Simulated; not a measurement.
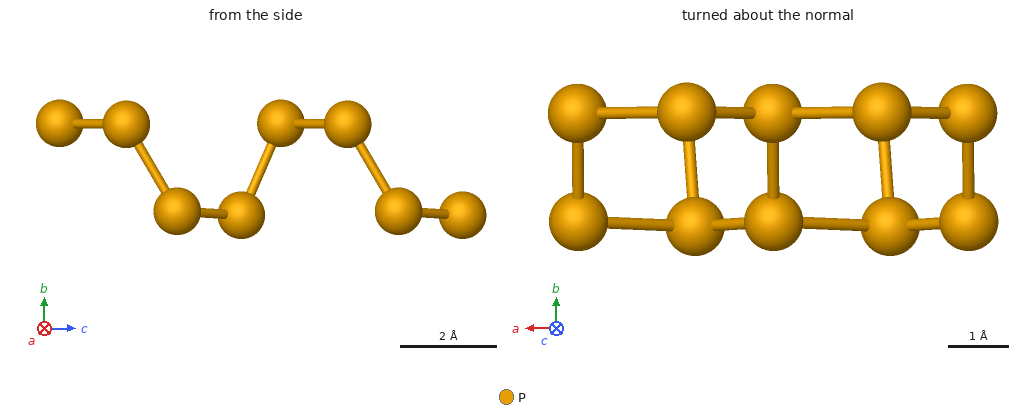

A ball-and-stick picture of a periodic sheet, seen from the side and turned about the normal. The surface normal points up in side views; the vacuum is left out. 2×2 cells are drawn in the plane, with atoms at the edges repeated.

The cell holds 4 P.

Question: Estimate the thickness.

Answer: About 1.9 Å from the lowest to the highest atom.

Question: Write the layer sequence, upper face first.

Answer: Two planes: P / P.

Question: How are the atoms coordinated and connected?

Answer: About every P there are three P in a trigonal pyramidal arrangement at about 1.9 to 2.4 Å. The bonds build P layers parallel to the surface.

The initial geometry was a structure listed in the Materials Project. The cell was then strained or its atoms displaced on purpose. A calculation with the program used it as input.

At this level of theory the run's own cell isn't at rest (forces up to 6.4 eV/Å), so its distances can differ from those at equilibrium, the more so the softer the solid.

Cost: the PBEsol single point behind this (4 atoms in its input) took 20 s of wall time on one thread of Arm Neoverse V1, with a peak memory of 0.56 GiB. The host was shared with other jobs. The program was a development build.
